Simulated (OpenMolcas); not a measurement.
**Multiconfigurational calculation, with input and output: Pa⁴⁺**

- system: Pa⁴⁺, among 2 point charges of −0.5 e at 3.03 Å, linear (D∞h), whose field is part of the energies.
- method: state-averaged CASSCF, active space 1 electron in the shell 5f, basis ANO-RCC-VTZP, DKH2 scalar Hamiltonian, spin-orbit coupling by RASSI with atomic mean-field integrals (OpenMolcas)

## Input
```
&GATEWAY
Coord
1

Pa 0.0 0.0 0.0
Basis=ANO-RCC-VTZP
Group=XYZ
NoMove
AngMom=0.0 0.0 0.0
AMFI
XField
1 Angstrom 0
0.000000 0.000000 3.030000 -0.500000
&SEWARD
&RASSCF
FileOrb=start.orb
Symmetry=2
Spin=2
nActEl=1 0 0
Inactive=21 22
Ras2=0 7
CIRoot=7 7 1
SDav=7
CIMx=300
Iter=120 100
PrWF=0.3
OrbListing=Nothing
MaxOrb=0
>>> COPY $Project.JobIph JOB001
&RASSI
NrOfJobIphs=1 7
1 2 3 4 5 6 7
IphNames
JOB001
EJob
SpinOrbit
DIPRint=1.0
SOCoupling=1000.0
Subsets=2
Property=9
'ANGMOM' 1 'ANGMOM' 2 'ANGMOM' 3 'MLTPL  1' 1 'MLTPL  1' 2 'MLTPL  1' 3
'AMFI' 1 'AMFI' 2 'AMFI' 3
SOProperty=3
'ANGMOM' 1 'ANGMOM' 2 'ANGMOM' 3
```

The file start.orb holds starting orbitals from an earlier step. A driver script formed the levels outside the program, from RASSI's spin-orbit matrix and the active-space energies, averaged over the components of each term or state.

Hardware: 1 thread of Arm Neoverse V1, 24 GiB of memory available, shared host.

Command:
```bash
OMP_NUM_THREADS=1 MOLCAS_MEM=2252 MOLCAS_PROJECT=a pymolcas a.inp > a.log  # once for each step of the input, in one work folder
```

## Output (extracts)
```
--- SEWARD ---
Basis set label: PA.ANO-RCC...9S8P6D4F2G1H.

      Electronic valence basis set:
      ------------------
      Associated Effective Charge  91.000000 au
      Associated Actual Charge     91.000000 au
      Nuclear Model: Point charge

      Shell  nPrim  nBasis  Cartesian Spherical Contaminant
         s      27       9        X
         p      24       8        X
         d      18       6                 X
         f      14       4                 X
         g       6       2                 X
         h       3       1                 X
                  Relativistic Douglas-Kroll-Hess integrals:
                    - DKH order of Hamiltonian: 2
                    - DKH order of Properties : 0
                  Atomic mean-field integrals
--- RASSCF ---
Wave function specifications:
      -----------------------------

      Number of closed shell electrons          86
      Number of electrons in active shells       1
      Max number of holes in RAS1 space          0
      Max nr of electrons in RAS3 space          0
      Number of inactive orbitals               43
      Number of active orbitals                  7
      Number of secondary orbitals              70
      Spin quantum number                      0.5
      State symmetry                             2
Orbital specifications:
      -----------------------

      Symmetry species                           1   2
                                                ag  au
      Frozen orbitals                            0   0
      Inactive orbitals                         21  22
      Active orbitals                            0   7
      RAS1 orbitals                              0   0
      RAS2 orbitals                              0   7
      RAS3 orbitals                              0   0
      Secondary orbitals                        36  34
      Deleted orbitals                           0   0
      Number of basis functions                 57  63
      Number of CSFs                             7
      Number of root(s) required                 7
      Iter CI   SX   CI       RASSCF       Energy    max ROT     max BLB   max BLB  Level Ln srch  Step   QN
          iter iter root      energy       change     param      element    value   shift minimum  type update
 Nr of preliminary CI iterations:   1
      Total energies have been shifted. Add               -27000.00 au
        1   1   10    0  -176.03291752    0.00E+00  -1.66E-01*  22  32 2  2.23E-01*  0.10   0.00    SX    NO
        2   1    9    0  -176.11811305   -8.52E-02*  4.09E-02   17  31 1  6.88E-02*  0.25   0.00    SX    NO
        3   1    8    0  -176.12481209   -6.70E-03*  1.21E-02   15  24 1 -1.86E-02*  0.21   0.00    SX    NO
        4   1    8    0  -176.12560024   -7.88E-04*  5.09E-03   17  31 1  8.36E-03*  0.23   0.00    SX    NO
        5   1    7    0  -176.12571056   -1.10E-04*  1.23E-03   16  30 1 -2.91E-03*  0.22   0.73    QN   YES
        6   1    5    0  -176.12572861   -1.80E-05*  6.79E-05   22  32 2  2.44E-04*  0.22   1.02    QN   YES
        7   1    5    0  -176.12572868   -6.48E-08* -2.06E-05   22  32 2  5.40E-05   0.22   1.30    QN   YES
        8   1    3    0  -176.12572868   -4.31E-09  -3.49E-06   22  26 2  9.02E-06   0.22   1.02    QN   YES
      Convergence after  8 iterations
        9   1    3    0  -176.12572868   -9.82E-11  -3.49E-06   22  26 2  3.61E-06   0.22   1.02    QN   YES
      Natural orbitals and occupation numbers for root  1
      sym 2:  -0.000000   1.000000  -0.000000  -0.000000   0.000000   0.000000   0.000000
      Natural orbitals and occupation numbers for root  2
      sym 2:   1.000000   0.000000   0.000000   0.000000  -0.000000  -0.000000   0.000000
      Natural orbitals and occupation numbers for root  3
      sym 2:   0.000000   1.000000   0.000000   0.000000   0.000000  -0.000000   0.000000
::    RASSCF root number  1 Total energy: -27176.12823713
::    RASSCF root number  2 Total energy: -27176.12823713
::    RASSCF root number  3 Total energy: -27176.12601214
::    RASSCF root number  4 Total energy: -27176.12601214
::    RASSCF root number  5 Total energy: -27176.12415389
::    RASSCF root number  6 Total energy: -27176.12415389
::    RASSCF root number  7 Total energy: -27176.12329445
--- RASSI ---
SPIN-FREE ENERGIES:
  (Shifted by EMIN (a.u.) =     -27176.1282371298)

 SF State       Relative EMIN(au)   Rel lowest level(eV)    D:o, cm**(-1)      L_eff

     1             0.0000000000        0.0000000000              0.0000         3.0
     2             0.0000000000        0.0000000000              0.0000         3.0
     3             0.0022249915        0.0605451034            488.3292         3.0
     4             0.0022249915        0.0605451034            488.3292         3.0
     5             0.0040832438        0.1111107242            896.1684         3.0
     6             0.0040832438        0.1111107242            896.1684         3.0
     7             0.0049426788        0.1344971410           1084.7926         3.0
     Dipole printing threshold changed to   1.00000000E+00
Eigenvalues of complex Hamiltonian:
   -----------------------------------
  (Shifted by EMIN (a.u.) =     -27176.1282371298)

 SO State       Relative EMIN(au)   Rel lowest level(eV)    D:o, cm**(-1)     J-value

     1            -0.0162539326        0.0000000000              0.0000         1.2
     2            -0.0162539326        0.0000000000              0.0000         1.2
     3            -0.0138778830        0.0646556016            521.4826         2.1
     4            -0.0138778830        0.0646556016            521.4826         2.1
     5            -0.0122217040        0.1097225289            884.9719         2.5
     6            -0.0122217040        0.1097225289            884.9719         2.5
     7             0.0124084109        0.7799420995           6290.6573         1.4
     8             0.0124084109        0.7799420995           6290.6573         1.4
     9             0.0143692427        0.8332990509           6721.0101         2.6
    10             0.0143692427        0.8332990509           6721.0101         2.6
    11             0.0160525382        0.8791038535           7090.4508         3.2
    12             0.0160525382        0.8791038535           7090.4508         3.2
    13             0.0170824771        0.9071299204           7316.4962         3.5
    14             0.0170824771        0.9071299204           7316.4962         3.5
Weights of the five most important spin-orbit-free states for each spin-orbit state.

 SO State  Total energy (au)           Spin-free states, spin, and weights
 -------------------------------------------------------------------------------------------------------
    1        -0.016254       2 0.5  0.4372    1 0.5  0.4372    4 0.5  0.0628    3 0.5  0.0628    5 0.5  0.0000
    2        -0.016254       1 0.5  0.4372    2 0.5  0.4372    4 0.5  0.0628    3 0.5  0.0628    5 0.5  0.0000
    3        -0.013878       3 0.5  0.3696    4 0.5  0.3696    5 0.5  0.1304    6 0.5  0.1304    2 0.5  0.0000
    4        -0.013878       3 0.5  0.3696    4 0.5  0.3696    5 0.5  0.1304    6 0.5  0.1304    2 0.5  0.0000
    5        -0.012222       7 0.5  0.4143    6 0.5  0.2929    5 0.5  0.2929    3 0.5  0.0000    4 0.5  0.0000
    6        -0.012222       7 0.5  0.4143    6 0.5  0.2929    5 0.5  0.2929    3 0.5  0.0000    4 0.5  0.0000
    7         0.012408       1 0.5  0.5000    2 0.5  0.5000    3 0.5  0.0000    4 0.5  0.0000    5 0.5  0.0000
    8         0.012408       1 0.5  0.5000    2 0.5  0.5000    3 0.5  0.0000    4 0.5  0.0000    5 0.5  0.0000
    9         0.014369       4 0.5  0.4372    3 0.5  0.4372    2 0.5  0.0628    1 0.5  0.0628    5 0.5  0.0000
   10         0.014369       4 0.5  0.4372    3 0.5  0.4372    2 0.5  0.0628    1 0.5  0.0628    5 0.5  0.0000
   11         0.016053       5 0.5  0.3696    6 0.5  0.3696    3 0.5  0.1304    4 0.5  0.1304    7 0.5  0.0000
   12         0.016053       5 0.5  0.3696    6 0.5  0.3696    3 0.5  0.1304    4 0.5  0.1304    7 0.5  0.0000
```

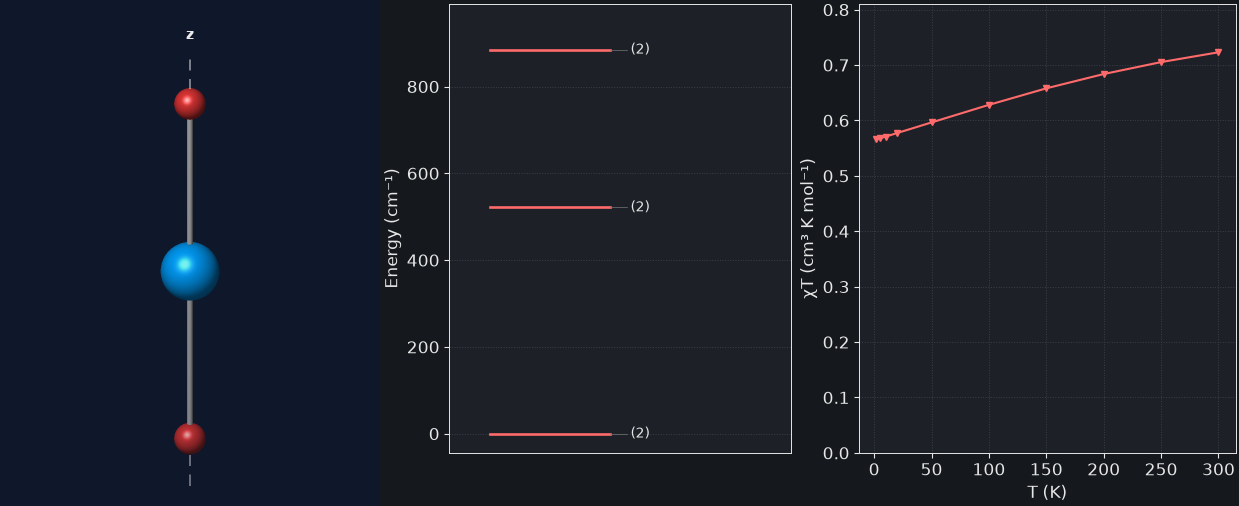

**Figure 1.** Pa⁴⁺ (5f) among 2 point charges of −0.5 e at 3.03 Å, arranged as: linear (D∞h), with its levels and susceptibility. Labels give the representation in O, Td, D4 or D3 as the site allows (double group for half-integer spin) where it could be assigned and, in brackets, the degeneracy; spin-free states, where drawn, share the zero of the spin-orbit levels. Powder susceptibility by Van Vleck's formula. The ground level is a Kramers doublet, 100 % from states of spin multiplicity 2, effective J = 2.50, with |mJ| = 5/2 the largest share (100 %). Its principal g values are 0.00, 0.00 and 4.25, easy-axis. The next level lies at 521 cm⁻¹. The lowest J multiplet spreads over 885 cm⁻¹. χT is 0.566 cm³ K mol⁻¹ at 2 K and 0.723 at 300 K, an effective moment of 2.41 μB.

## Summary

- outcome: converged
- energy of the lowest spin-free term: −27176.12824 hartree
- energy of the lowest spin-orbit level: −27176.14449 hartree
- largest spread among components of a term: 0.0 cm⁻¹
- wall time: 4.1 s

## Remarks

Caveats: point charges have no covalency.
